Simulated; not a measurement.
# GaP (P6_3mc): calculation of the dielectric tensor and Born charges in Python

How polarisable is GaP (P6_3mc), and how large are its Born charges? Wanted for GaP (P6_3mc): a calculation of the dielectric tensor and Born charges.

Computed with the Python package of the program. Level of theory: DFT LDA, plane waves, PAW.

## (1) The structure

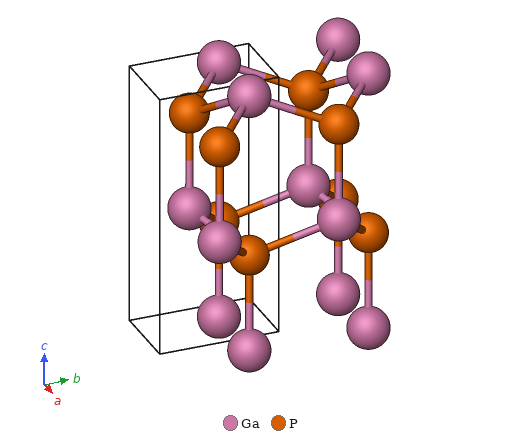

The structure that the script starts from, seen slightly off an axis (gallium pink, phosphorus orange). 2×2×1 cells are drawn. Atoms on cell faces are repeated.

No structure file is read: the coordinates are typed or built in the script.

## (2) The code

File gap.py:

```python
# -*- coding: utf-8 -*-
"""High-frequency dielectric tensor and Born charges of GaP."""

import dft as az
import numpy as np


def main():
    lattice = az.Lattice.of(
        (3.841719, 0.0, 0.0),
        (-1.920859, 3.327026, 0.0),
        (0.0, 0.0, 6.332933),
    )
    sites = [
        ("Ga", (2 / 3, 1 / 3, 0.500054)),
        ("Ga", (1 / 3, 2 / 3, 5.4e-05)),
        ("P", (2 / 3, 1 / 3, 0.873946)),
        ("P", (1 / 3, 2 / 3, 0.373946)),
    ]
    structure = az.Crystal(lattice=lattice)
    for symbol, position in sites:
        structure = structure.atom(symbol, position)

    # an insulator: whole occupations
    model = structure.calculation()
    model = model.functional("LDA")
    model = model.basis(470)
    model = model.kpoints(6, 6, 4)
    model = model.occupations("fixed")
    model = model.dielectric()
    res = model.run(threads=1)
    response = res.dielectric
    eps = np.asarray(response.eps_inf)

    print(f"mean eps_inf {np.trace(eps) / 3:.3f}, fraction of exact exchange 1/eps = {3 / np.trace(eps):.3f}")
    print(np.array2string(eps, precision=3, suppress_small=True))
    for site, z in zip(res.lattice.sites, response.zstar_e):
        print(f"{site.symbol:2s} Z* trace/3 = {np.trace(z) / 3:+.3f} e")
    print(f"charge neutrality missed by {response.zstar_sum_residual_pre_e:.4f} e before the sum rule")


if __name__ == "__main__":
    main()
```

## (3) The calls as engine input

The engine receives this input:

```yaml
crystal:
  lattice:
    - [3.841719, 0.0, 0.0]
    - [-1.920859, 3.327026, 0.0]
    - [0.0, 0.0, 6.332933]
  atoms:
    - { symbol: Ga, position: [0.6666666666666666, 0.3333333333333333, 0.500054] }
    - { symbol: Ga, position: [0.3333333333333333, 0.6666666666666666, 5.4e-05] }
    - { symbol: P, position: [0.6666666666666666, 0.3333333333333333, 0.873946] }
    - { symbol: P, position: [0.3333333333333333, 0.6666666666666666, 0.373946] }
basis:
  ecutwfc: 470.0
kpoints:
  mp_grid:
    grid: [6, 6, 4]
hamiltonian:
  xc: lda
scf:
  occupations:
    method: fixed
dielectric: {}
```

## (4) Running it

The run is started by

```sh
python gap.py
```

Log:

```text
mean eps_inf 10.612, fraction of exact exchange 1/eps = 0.094
[[10.473  0.     0.   ]
 [ 0.    10.473  0.   ]
 [ 0.     0.    10.889]]
Ga Z* trace/3 = +2.041 e
Ga Z* trace/3 = +2.041 e
P  Z* trace/3 = -2.041 e
P  Z* trace/3 = -2.041 e
charge neutrality missed by 0.0033 e before the sum rule
```

Run time: 4.2 min. Hardware: 1 thread of Arm Neoverse V2, shared host; peak memory 1.5 GiB.

## (5) Size and end state of the run

The report of the run holds:

```csv
item,value
SCF cycles in all,14
k-points solved,47
plane waves,1859
bands,22
valence electrons,36
free energy (eV),-8867.46124
Fermi level (eV),6.947
"lowest empty less highest filled level on the mesh, by band count (eV)",1.193
```

## (6) Dielectric tensor and Born charges

Electronic dielectric tensor:

```
10.473  0.000  0.000
 0.000 10.473  0.000
 0.000  0.000 10.889
```

| atom | Z*xx | Z*yy | Z*zz |
| --- | --- | --- | --- |
| Ga1 | 1.984 | 1.984 | 2.155 |
| Ga2 | 1.984 | 1.984 | 2.155 |
| P3 | -1.984 | -1.984 | -2.155 |
| P4 | -1.984 | -1.984 | -2.155 |

## (7) Results

| quantity | value |
| --- | --- |
| free energy | -8867.4612 eV (-2216.8653 eV/atom) |
| gap on the mesh | 1.19 eV |
| electronic dielectric constant | 10.47 to 10.89 |
| largest mean Born charge | +2.04 e on Ga |

The mean electronic dielectric constant of 10.61 means a refractive index near 3.26 below the gap, with birefringence. The ions' share of the static constant isn't in it. On the mesh the gap is 1.19 eV; the true edges may lie between its points. Semilocal functionals usually give gaps below the measured ones. Caveats:
- With fixed filling the reported Fermi level is the top filled level among the k-points of the SCF.
- Averages over directions belong to no single polarisation, least of all in layered crystals.
- Pressure is positive in compression.
- The structure comes from a database of computed cells and needn't be a stable or known phase.
- This is the electronic (clamped-ion) response; a semilocal gap that is too small tends to raise it. The typed mesh is that of the SCF; the response is solved on denser meshes that the run picks.
